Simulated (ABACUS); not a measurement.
# Band-structure run of SiC (part 1 of 2)

System: SiC (2 atoms in the cell).
Method: Kohn-Sham DFT of a periodic cell, MS2, SG15 ONCV 1.2 PBE, no spin polarisation (ABACUS 3.10.1).

The structure derives from an entry of the Crystallography Open Database.

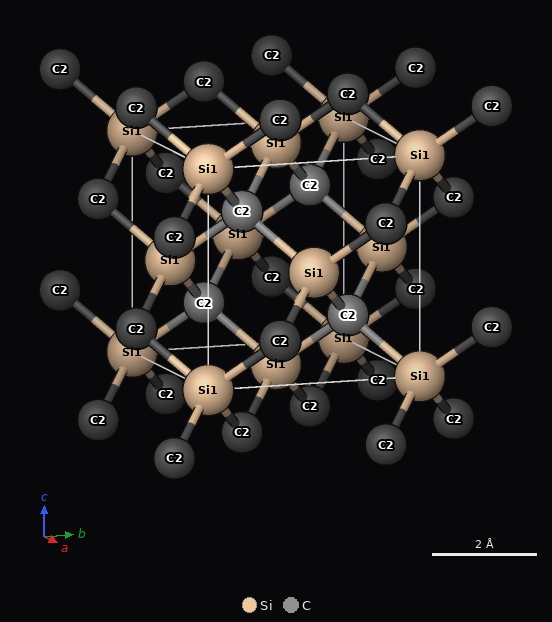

**Figure 1.** The input geometry (ball-and-stick view of the cell 4 times as large as that of the calculation, set on its symmetry axes, seen slightly off an axis; neighbours outside the cell are drawn fainter; atoms are numbered from 1 in the order of the input).

### Input
```
INPUT_PARAMETERS
suffix              SiC
calculation         scf
basis_type          pw
pseudo_dir          ./
symmetry            1
dft_functional      MGGA_X_MS2+GGA_C_REGTPSS
ecutwfc             95
pseudo_rcut         10
nspin               1
nbands              14
ks_solver           dav
smearing_method     fd
smearing_sigma      0.00367493
scf_thr             1e-08
scf_nmax            100
mixing_type         broyden
mixing_beta         0.7
cal_force           1
cal_stress          1
mixing_tau          1
out_chg             1
kpar                4
```

### File STRU
```
ATOMIC_SPECIES
Si 28.0850 Si_ONCV_PBE-1.2.upf
C 12.0110 C_ONCV_PBE-1.2.upf

LATTICE_CONSTANT
5.8233258895

LATTICE_VECTORS
0.0000000000 0.7071067812 0.7071067812
0.7071067812 0.0000000000 0.7071067812
0.7071067812 0.7071067812 0.0000000000

ATOMIC_POSITIONS
Cartesian

Si
0.0
1
0.0000000000 0.0000000000 0.0000000000 1 1 1

C
0.0
1
1.0606601718 1.0606601718 1.0606601718 1 1 1
```

### File KPT
```
K_POINTS
0
Gamma
6 6 6 0 0 0
```

Hardware: 4 threads of Intel Xeon (Granite Rapids), 16 GiB of memory available, shared host.

Launch command:
```bash
OMP_NUM_THREADS=1 mpirun -np 4 abacus > log
```

### Log
```
ABACUS v3.10.1

               Atomic-orbital Based Ab-initio Computation at UStc

 ------------------------------------------------------------------------------------

 READING GENERAL INFORMATION
                           global_out_dir = OUT.SiC/
                           global_in_card = INPUT
                               pseudo_dir = ./
                              orbital_dir =
                                    DSIZE = 4
                                    GSIZE = 1

 READING UNITCELL INFORMATION
                                    ntype = 2
                  lattice constant (Bohr) = 5.82333
              lattice constant (Angstrom) = 3.08157

 READING ATOM TYPE 1
                               atom label = Si
                      L=0, number of zeta = 1
                      L=1, number of zeta = 1
                      L=2, number of zeta = 1
             number of atom for this type = 1

 READING ATOM TYPE 2
                               atom label = C
                      L=0, number of zeta = 1
                      L=1, number of zeta = 1
                      L=2, number of zeta = 1
             number of atom for this type = 1

                        TOTAL ATOM NUMBER = 2
CARTESIAN COORDINATES ( UNIT =       5.823325889500 Bohr ).
    atom                   x                   y                   z     mag                  vx                  vy                  vz
tauc_Si1            0.0000000000        0.0000000000        0.0000000000  0.0000        0.0000000000        0.0000000000        0.0000000000
tauc_C1            1.0606601718        1.0606601718        1.0606601718  0.0000        0.0000000000        0.0000000000        0.0000000000

                          Volume (Bohr^3) = 139.636
                             Volume (A^3) = 20.6919

 Lattice vectors: (Cartesian coordinate: in unit of a_0)
                   +0           +0.707107           +0.707107
            +0.707107                  +0           +0.707107
            +0.707107           +0.707107                  +0
 Reciprocal vectors: (Cartesian coordinate: in unit of 2 pi/a_0)
            -0.707107           +0.707107           +0.707107
            +0.707107           -0.707107           +0.707107
            +0.707107           +0.707107           -0.707107
 The esolver type has been set to : ksdft_pw

                PAO radial cut off (Bohr) = 10

 Read in pseudopotential file is Si_ONCV_PBE-1.2.upf
                     pseudopotential type = NC
          exchange-correlation functional = PBE
                 nonlocal core correction = 0
                        valence electrons = 4
                                     lmax = 1
                           number of zeta = 0
                     number of projectors = 4
                           L of projector = 0
                           L of projector = 0
                           L of projector = 1
                           L of projector = 1
 XC functional updated to : MGGA_X_MS2+GGA_C_REGTPSS
          exchange-correlation functional = MGGA_X_MS2+GGA_C_REGTPSS
                PAO radial cut off (Bohr) = 10

 Read in pseudopotential file is C_ONCV_PBE-1.2.upf
                     pseudopotential type = NC
          exchange-correlation functional = PBE
                 nonlocal core correction = 0
                        valence electrons = 4
                                     lmax = 1
                           number of zeta = 0
                     number of projectors = 4
                           L of projector = 0
                           L of projector = 0
                           L of projector = 1
                           L of projector = 1
 XC functional updated to : MGGA_X_MS2+GGA_C_REGTPSS
          exchange-correlation functional = MGGA_X_MS2+GGA_C_REGTPSS
     initial pseudo atomic orbital number = 0

 SETUP THE ELECTRONS NUMBER
            electron number of element Si = 4
      total electron number of element Si = 4
             electron number of element C = 4
       total electron number of element C = 4
            AUTOSET number of electrons:  = 8
                           occupied bands = 4
                                   NBANDS = 14
                                   NLOCAL = 18

 SETUP THE PLANE WAVE BASIS
 energy cutoff for charge/potential (unit:Ry) = 380
            fft grid for charge/potential = [ 40, 40, 40 ]
                        fft grid division = [ 1, 1, 1 ]
        big fft grid for charge/potential = [ 40, 40, 40 ]
                                     nbxx = 64000
                                     nrxx = 64000

 SETUP PLANE WAVES FOR CHARGE/POTENTIAL
                    number of plane waves = 17477
                         number of sticks = 889

 PARALLEL PW FOR CHARGE/POTENTIAL
     PROC   COLUMNS(POT)             PW
        1            889          17477
 --------------- sum -------------------
        1            889          17477
                            number of |g| = 220
                                  max |g| = 326
                                  min |g| = 0

----------- Double Check Mixing Parameters Begin ------------
mixing_type: broyden
mixing_beta: 0.7
mixing_gg0: 1
mixing_gg0_min: 0.1
mixing_ndim: 8
----------- Double Check Mixing Parameters End ------------

 LATTICE VECTORS: (CARTESIAN COORDINATE: IN UNIT OF A0)
                   +0           +0.707107           +0.707107
            +0.707107                  +0           +0.707107
            +0.707107           +0.707107                  +0
                       right hand lattice = 1
                                   NORM_A = 1
                                   NORM_B = 1
                                   NORM_C = 1
                           ALPHA (DEGREE) = 60
                           BETA  (DEGREE) = 60
                           GAMMA (DEGREE) = 60

 The lattice vectors have been changed (STRU_SIMPLE.cif)

(for optimal symmetric configuration:)
                             BRAVAIS TYPE = 3
                     BRAVAIS LATTICE NAME = 03. Cubic F (face-centered)
                                    ibrav = 3
                                    IBRAV = 3
                                  BRAVAIS = FACE CENTERED CUBIC
                       LATTICE CONSTANT A = 1.41421
Original cell was already a primitive cell.
                        ROTATION MATRICES = 48
              PURE POINT GROUP OPERATIONS = 24
                   SPACE GROUP OPERATIONS = 24
                                       C2 = 3
                                       C3 = 8
                                       C4 = 0
                                       C6 = 0
                                       S1 = 6
                                       S3 = 0
                                       S4 = 6
                                       S6 = 0
                              POINT GROUP = T_d
                                       C2 = 3
                                       C3 = 8
                                       C4 = 0
                                       C6 = 0
                                       S1 = 6
                                       S3 = 0
                                       S4 = 6
                                       S6 = 0
               POINT GROUP IN SPACE GROUP = T_d

 SETUP K-POINTS
                                    nspin = 1
                   Input type of k points = Monkhorst-Pack(Gamma)
                                   nkstot = 216
                       right hand lattice = 1
(for reciprocal lattice: )
                             BRAVAIS TYPE = 2
                     BRAVAIS LATTICE NAME = 02. Cubic I (body-centered)
                                    ibrav = 2
                       right hand lattice = 1
(for k-lattice: )
                             BRAVAIS TYPE = 2
                     BRAVAIS LATTICE NAME = 02. Cubic I (body-centered)
                                    ibrav = 2
                       right hand lattice = 1
                        ROTATION MATRICES = 48
                               nkstot_ibz = 16
K-POINTS REDUCTION ACCORDING TO SYMMETRY
     IBZ    DIRECT_X    DIRECT_Y    DIRECT_Z  WEIGHT  ibz2bz
       1  0.00000000  0.00000000  0.00000000  0.0046       0
       2  0.16666667  0.16666667  0.16666667  0.0370       1
       3  0.33333333  0.33333333  0.33333333  0.0370       2
       4  0.50000000  0.50000000  0.50000000  0.0185       3
       5  0.16666667  0.16666667  0.00000000  0.0278       7
       6  0.33333333  0.33333333  0.16666667  0.1111       8
       7  0.50000000  0.50000000  0.33333333  0.1111       9
       8  0.50000000  0.33333333  0.33333333  0.1111      10
       9  0.33333333  0.16666667  0.16666667  0.0556      11
      10  0.33333333  0.33333333  0.00000000  0.0278      14
      11  0.50000000  0.50000000  0.16666667  0.1111      15
      12 -0.33333333  0.33333333  0.33333333  0.0556      16
      13  0.50000000  0.50000000  0.00000000  0.0139      21
      14  0.50000000  0.33333333  0.16666667  0.1111      51
      15  0.50000000  0.33333333 -0.33333333  0.1111      52
      16  0.50000000  0.33333333 -0.16666667  0.0556      58

                               nkstot now = 16
[... K-POINTS DIRECT COORDINATES: 16 rows ...]

           k-point number in this process = 4
       minimum distributed K point number = 4
[... stars of the k points ...]

[... K-POINTS CARTESIAN COORDINATES: 4 rows ...]

[... K-POINTS DIRECT COORDINATES: 4 rows ...]

 SETUP PLANE WAVES FOR WAVE FUNCTIONS
     energy cutoff for wavefunc (unit:Ry) = 95
              fft grid for wave functions = [ 40, 40, 40 ]
                    number of plane waves = 2685
                         number of sticks = 253

 PARALLEL PW FOR WAVE FUNCTIONS
     PROC   COLUMNS(POT)             PW
        1            253           2685
 --------------- sum -------------------
        1            253           2685

 SETUP NONLOCAL PSEUDOPOTENTIALS IN PLANE WAVE BASIS
 Si non-local projectors:
 projector 1 L=0
 projector 2 L=0
 projector 3 L=1
 projector 4 L=1
 C non-local projectors:
 projector 1 L=0
 projector 2 L=0
 projector 3 L=1
 projector 4 L=1
      TOTAL NUMBER OF NONLOCAL PROJECTORS = 16

 Init Non-Local PseudoPotential table :
 Init Non-Local-Pseudopotential done.

                                     npwx = 2186

 -------------------------------------------
 SELF-CONSISTENT
 -------------------------------------------
                                 init_chg = atomic

 PW ALGORITHM --------------- ION=   1  ELEC=   1--------------------------------

 Density error is 0.305443963967
                          Error Threshold = 0.01
----------------------------------------------------------
     Energy           Rydberg                 eV
```
